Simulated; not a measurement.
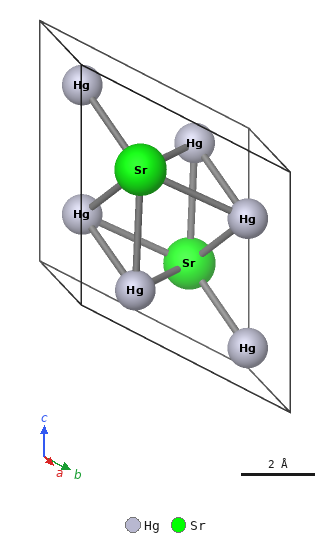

Fig. 1: The structure as given in the input (ball-and-stick view of the reduced cell, seen slightly off an axis). An atom can appear more than once, as a periodic image.

**Run report: SrHg3, single-point calculation**

SrHg3 (8 atoms in the cell), computed with DFT, PBEsol, plane waves, PAW, no spin polarisation.

The structure derives from a Materials Project entry.

Input:
```yaml
crystal:
  lattice:
    - [5.053415033, 0.0, 0.0]
    - [0.0, 6.8867012044, 0.0]
    - [0.0, 3.4433506022, 5.9697732187]
  atoms:
    - { symbol: Hg, position: [0.75, 0.1542836283, 0.1537705101] }
    - { symbol: Hg, position: [0.75, 0.1538933003, 0.6922133994] }
    - { symbol: Hg, position: [0.75, 0.6919458616, 0.1537705101] }
    - { symbol: Hg, position: [0.25, 0.8457163717, 0.8462294899] }
    - { symbol: Hg, position: [0.25, 0.8461066997, 0.3077866006] }
    - { symbol: Hg, position: [0.25, 0.3080541384, 0.8462294899] }
    - { symbol: Sr, position: [0.75, 0.666868915, 0.66626217] }
    - { symbol: Sr, position: [0.25, 0.333131085, 0.33373783] }
basis:
  ecutwfc: 420
kpoints:
  mp_grid: { grid: [7, 5, 6] }
hamiltonian:
  xc: pbesol
scf:
  occupations: { method: fermi_dirac, width: 0.3 }
output:
  forces: true
  eigenvalues: true
  stress: true
```

Launch command:
```bash
dft run input.yaml --threads 4 --pin off --max-ram 10240MiB --backend cpu --events-out ev --progress --plain --runs-dir out
```

Output:
```
Warning: crystal.symmetry: narrowed to the stabiliser of the k-point mesh — unitary ops 8 → 4; excluded 4 operations that carry a point of the 7×5×6 mesh (shift [0, 0, 0]) off the mesh (the run samples exactly the mesh kpoints.mp_grid names, as under crystal.symmetry.detect: false, and its converged state has the mesh's symmetry, not the crystal's; ε∞, the Born charges and the force constants of a linear response (`dielectric:` by the response, `phonons.method: dfpt`) are averaged over those of the crystal's operations that the state keeps within a tolerance, where `mesh_tensors`, `unaveraged_element` or `gamma_mean_max_change_ev_ang2` stands beside them; a row that `dielectric.field_direction` solves alone is averaged likewise, with nothing beside; a Γ-centred mesh of equal divisions is mapped onto itself by every operation and keeps the whole group, as does a half-shifted one under kpoints.further_shifts: images)
band count auto-derived: 91 (N_el = 140.0; filled up to band 70; 84 by the electrons, moments and atoms)
Engine: dft, x86_64-unknown-linux-gnu
Pseudopotentials: kind: paw
Pseudopotential: Hg, paw, valence charge 20, recommended cutoff 420 eV (normal), Hg.paw
Pseudopotential: Sr, paw, valence charge 10, recommended cutoff 420 eV (normal), Sr.paw
Functional definition: PBEsol
  exchange = pbesol_x
  correlation = pbesol_c
Crystal: 8 atoms, lattice volume = 207.756 Å³
Basis set: ecut = 420 eV, 4145 PW (Γ), exchange–correlation on 72×96×96 points (8 copies of the dense FFT grid, shifted against one another)
Bands: 91, of which v1, the nominal top of the filled ones, is band 70 counted from 1 (69 counted from 0)
Symmetry: 4 space group operations
k-points: 64 of 210
Non-local potential: Hg, projectors of the file, l = 0: 3, l = 1: 2, l = 2: 2, l = 3: 1
Non-local potential: Sr, projectors of the file, l = 0: 3, l = 1: 2, l = 2: 2
PAW form: soft (Blöchl's): semilocal exchange-correlation on the pseudo side does not see the compensation charge
PAW frozen core: Hg, regenerated for the run's functional, and the local potential with it (the file was generated under x = pbe(κ = 0.804, μ = 0.2195149727645171), c = pbe(β = 0.06672455060314922))
PAW frozen core: Sr, regenerated for the run's functional, and the local potential with it (the file was generated under x = pbe(κ = 0.804, μ = 0.2195149727645171), c = pbe(β = 0.06672455060314922))
PAW one-centre angular grid: Hg, 590 points (default); XC on 64 Gauss nodes
PAW one-centre angular grid: Sr, 110 points (default); XC on 64 Gauss nodes
Initial density: superposition of atomic densities (neutral atoms: chi_scale 0, normalization atom), corrected by the library's trained network
Initial wavefunctions: pseudopotential atomic-orbital guess
Functional: x = pbesol(κ = 0.804, μ = 0.12345679012345678), c = pbesol(β = 0.046)
SCF iter   1: F=—  HF=-88996.858556 eV  |F-HF|=—  |Δ(HF+E_count)|=         —  Δρ=3.19e-3  dr2=2.70e-2  ethr=1.77e-3  ⟨swp⟩=10.0  Hψ=26730  notcnv=0
preconditioner: auto → Kerker (q_TF=auto, 2.555 Å⁻¹)  [metal: Δε(μ)=0.020 eV  Ē_g=12.306 eV  σ=0.300 eV  W_gap=0.02  n_scr=58 (ndim 8)  ℏωp=24.2 eV  f_vac=0.000  D(μ)=3.65/eV (n_scr^D=20)]
SCF iter   2: F=—  HF=-88996.853821 eV  |F-HF|=—  |Δ(HF+E_count)|=   4.73e-3  Δρ=1.60e-3  dr2=7.48e-3  ethr=1.93e-5  ⟨swp⟩=2.1  Hψ=9037  notcnv=0
SCF iter   3: F=—  HF=-88996.851672 eV  |F-HF|=—  |Δ(HF+E_count)|=   2.15e-3  Δρ=4.50e-4  dr2=6.42e-4  ethr=5.34e-6  ⟨swp⟩=2.0  Hψ=8085  notcnv=0
SCF iter   4: F=—  HF=-88996.851604 eV  |F-HF|=—  |Δ(HF+E_count)|=   6.86e-5  Δρ=1.35e-4  dr2=9.22e-5  ethr=4.58e-7  ⟨swp⟩=2.9  Hψ=10087  notcnv=0
SCF iter   5: F=—  HF=-88996.851480 eV  |F-HF|=—  |Δ(HF+E_count)|=   1.24e-4  Δρ=4.21e-5  dr2=9.11e-6  ethr=6.58e-8  ⟨swp⟩=2.3  Hψ=8195  notcnv=0
SCF iter   6: F=—  HF=-88996.851478 eV  |F-HF|=—  |Δ(HF+E_count)|=   1.72e-6  Δρ=1.09e-5  dr2=6.00e-7  ethr=6.51e-9  ⟨swp⟩=2.0  Hψ=6733  notcnv=0
SCF iter   7: F=—  HF=-88996.851478 eV  |F-HF|=—  |Δ(HF+E_count)|=   3.50e-8  Δρ=5.08e-6  dr2=1.49e-7  ethr=7.14e-11  ⟨swp⟩=7.5  Hψ=24333  notcnv=0
SCF iter   8: F=-88996.851478 eV  HF=-88996.851478 eV  |F-HF|=1.54e-8  |Δ(HF+E_count)|=   3.19e-8  Δρ=1.62e-6  dr2=1.98e-8  ethr=7.14e-11  ⟨swp⟩=4.0  Hψ=16210  notcnv=0
SCF 1 converged in 8 iterations: F = -88996.851478 eV  dr2 = 1.98e-8
  greatest PAW one-centre occupation: 1.000 electrons in one spin orbital (limit 2), on the Hg atom at site 4 (counted from 0), in its partial waves of l = 0
```

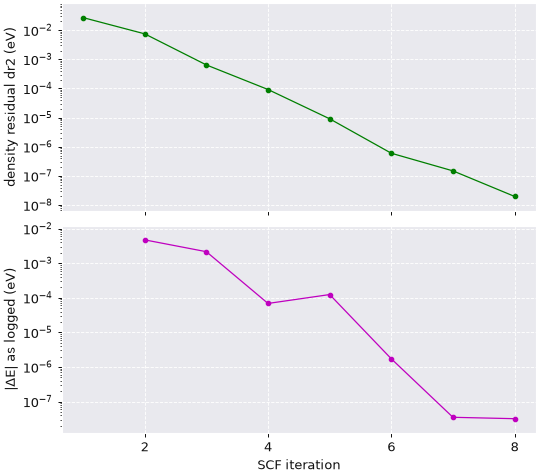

Fig. 2: Convergence of the self-consistent field: density residual dr2 and size of the energy change against the SCF iteration. The residual falls at every step.

```
SCF converged after 8 iterations
Free energy (F): -88996.851478 eV
Harris-Foulkes:  -88996.851478 eV  (|F-HF|=1.54e-8)
Internal energy: -88995.786703 eV  (E = F + TS)
E sigma→0 (E₀):  -88996.319090 eV
Entropy (-TS):   -1.064775 eV (-133.097 meV/atom)
Fermi energy:    13.102872 eV
--- Per-component energies (eV) ---
  E_band       = -2676.663754
  E_kinetic    = 4119.626033
  E_local      = -18776.312685  (includes V_loc(G=0)·N_el)
  E_nonlocal   = 857.053931
  E_hartree    = 7884.534058
  E_xc         = -1661.385629
  E_vxc        = -1898.965598  (∫ρ·V_xc dr)
  E_paw        = -64091.586607  (= ΣΔE_a)
  E_vpaw       = -2747.131897  (= ΣTr[D̂ρ^β])
  E_aug_tail   = 0.005347  (compensation charges beyond the density's cutoff)
  E_ewald      = -17329.961753
  E_core_change = 2.240603  (= ΣΔE_core)
  E_smearing   = -1.064775  (= −TS)
  E_closure    = 0.000000  (closes the sum)
  Σ components = -88996.851478   (vs F -88996.851478, Δ=0.00e0)
--- Forces (eV/Å), atoms counted from 1 ---
  atom   1  Hg     0.00000000     0.04469202     0.02754477
  atom   2  Hg     0.00000000    -0.00049692    -0.05307482
  atom   3  Hg     0.00000000    -0.04416887     0.02694513
  atom   4  Hg     0.00000000    -0.04469202    -0.02754477
  atom   5  Hg     0.00000000     0.00049692     0.05307482
  atom   6  Hg     0.00000000     0.04416887    -0.02694513
  atom   7  Sr     0.00000000     0.00056664    -0.00080712
  atom   8  Sr     0.00000000    -0.00056664     0.00080712
  max |Σ_I F_I| component: 1.72e-17 eV/Å
--- Stress (GPa, compression-positive) ---
        0.482168      -0.000000      -0.000000
       -0.000000       0.231423       0.001377
       -0.000000       0.001377       0.260299
  P = ⅓ Tr σ = 0.3246 GPa (3.246 kbar)
--- Band table (eV; the first three rows and the last of 64) ---
  k-point 0: bands = ["-102.1706", "-102.1700", "-102.1698", "-102.1693", "-102.1693", "-102.1691", "-50.5688", "-50.5587", "-50.5586", "-50.5514", "-50.5511", "-50.5489", "-50.5476", "-50.5472", "-50.5469", "-50.5411", "-50.5409", "-50.5402", "-50.5354", "-50.5335", "-50.5290", "-50.5290", "-50.5281", "-50.5280", "-22.4039", "-22.3997", "-4.5182", "-4.5181", "-4.5039", "-4.4747", "-4.4741", "-4.4698", "4.4620", "5.1264", "5.1543", "5.1548", "5.1592", "5.1793", "5.2611", "5.2633", "5.4340", "5.4577", "5.4581", "5.5603", "5.7394", "5.7407", "6.0107", "6.0109", "6.1180", "6.1892", "6.1896", "6.2840", "6.2847", "6.3127", "6.3489", "6.3506", "6.4395", "6.4397", "6.6129", "6.6442", "6.6455", "6.7552", "6.9804", "9.0907", "9.0929", "10.4097", "10.6426", "10.6550", "10.9422", "12.4464", "14.0794", "14.9747", "14.9787", "15.7345", "15.7356", "15.7825", "15.7827", "16.5025", "16.5089", "17.2820", "17.2913", "17.2950", "17.7689", "18.0175", "18.7134", "18.7156", "19.9228", "19.9275", "20.5519", "20.6217", "20.6371"]
  k-point 1: bands = ["-102.1706", "-102.1700", "-102.1698", "-102.1693", "-102.1693", "-102.1691", "-50.5688", "-50.5587", "-50.5586", "-50.5513", "-50.5511", "-50.5490", "-50.5474", "-50.5470", "-50.5469", "-50.5411", "-50.5409", "-50.5400", "-50.5355", "-50.5335", "-50.5294", "-50.5291", "-50.5284", "-50.5280", "-22.4037", "-22.3999", "-4.5215", "-4.5195", "-4.5020", "-4.4792", "-4.4729", "-4.4719", "4.5704", "5.1335", "5.1671", "5.1945", "5.1977", "5.2237", "5.2704", "5.2894", "5.3880", "5.4688", "5.5096", "5.6049", "5.7412", "5.7476", "5.9810", "6.0289", "6.1399", "6.1746", "6.2001", "6.2782", "6.2906", "6.3160", "6.3391", "6.3475", "6.4235", "6.4339", "6.5144", "6.5908", "6.6693", "6.7218", "6.9749", "8.4352", "8.9986", "9.8289", "10.8878", "11.1596", "11.7666", "12.4377", "14.2510", "14.6978", "14.7685", "15.1139", "15.2803", "16.0507", "16.1359", "16.1949", "16.2175", "16.9904", "17.3031", "18.1417", "18.4237", "18.6616", "19.0742", "19.1870", "19.3431", "19.8174", "19.8254", "20.1875", "20.4204"]
  k-point 2: bands = ["-102.1706", "-102.1700", "-102.1698", "-102.1693", "-102.1692", "-102.1691", "-50.5687", "-50.5587", "-50.5586", "-50.5510", "-50.5510", "-50.5492", "-50.5468", "-50.5467", "-50.5467", "-50.5412", "-50.5409", "-50.5394", "-50.5357", "-50.5334", "-50.5300", "-50.5292", "-50.5290", "-50.5281", "-22.4029", "-22.4004", "-4.5274", "-4.5224", "-4.4970", "-4.4883", "-4.4772", "-4.4709", "4.8265", "5.1465", "5.1991", "5.2459", "5.2945", "5.2989", "5.3300", "5.3477", "5.3501", "5.4960", "5.5591", "5.7212", "5.7397", "5.7632", "5.9316", "6.0734", "6.1012", "6.2210", "6.2464", "6.2701", "6.3144", "6.3163", "6.3269", "6.3518", "6.3698", "6.3884", "6.4123", "6.4551", "6.5606", "6.7209", "6.9640", "7.5027", "8.8552", "9.3122", "11.4030", "11.6367", "12.4136", "13.1443", "13.8406", "14.2372", "14.3869", "14.6043", "14.6967", "15.8801", "16.4113", "16.7302", "17.0320", "17.3091", "17.5658", "17.6178", "18.4260", "18.6604", "18.6895", "19.0520", "19.3725", "19.5418", "19.5904", "20.2737", "21.1657"]
  k-point 63: bands = ["-102.1701", "-102.1699", "-102.1696", "-102.1696", "-102.1695", "-102.1694", "-50.5615", "-50.5613", "-50.5590", "-50.5587", "-50.5580", "-50.5526", "-50.5441", "-50.5411", "-50.5395", "-50.5392", "-50.5388", "-50.5380", "-50.5369", "-50.5367", "-50.5304", "-50.5302", "-50.5293", "-50.5290", "-22.4012", "-22.4010", "-4.5379", "-4.5350", "-4.5057", "-4.4915", "-4.4803", "-4.4769", "5.1686", "5.1756", "5.1860", "5.2113", "5.2897", "5.3070", "5.4986", "5.5240", "5.6246", "5.6462", "5.7057", "5.7255", "5.8721", "5.8997", "5.9674", "5.9865", "6.0284", "6.0703", "6.0970", "6.2250", "6.2699", "6.2869", "6.3414", "6.3555", "6.3696", "6.3822", "6.5049", "6.5447", "6.7143", "6.8026", "7.0780", "7.8983", "8.3697", "9.1044", "9.3119", "9.9461", "12.0909", "12.9029", "13.6082", "13.8741", "14.6328", "14.7511", "15.8330", "16.3025", "16.6242", "16.7015", "17.3058", "17.3827", "17.8042", "17.8822", "18.1991", "18.4647", "18.8779", "19.2974", "20.0699", "20.7184", "20.9078", "20.9410", "21.9025"]
```

Results in brief:

| quantity | value |
| --- | --- |
| outcome | converged |
| space group (tolerance 0.01 Å) | P6₃/mmc (194) |
| electrons treated | 140 |
| free energy | −88996.8515 eV |
| Fermi energy | 13.103 eV |
| gap on the k-point mesh | none (metallic) |
| pressure | 0.32 GPa |
| largest force (length of the vector) | 0.053 eV/Å |
| hardware | 4 threads of AMD EPYC (Zen 5), 16 GiB of memory available, shared host |
| wall time | 4.5 s (CPU time 17 s) |
| peak memory | 1.2 GiB |

Settings chosen away from the usual ones: scf.occupations.method set to fermi_dirac (from gaussian); scf.occupations.width set to 0.3 (from 0.1). These settings are looser than, or depart from, a standard set-up, so the numbers are not reference values for this system. Warnings of the run: the k-point mesh lowers the symmetry that the run can use. Spin–orbit coupling is left out, which matters for Hg.
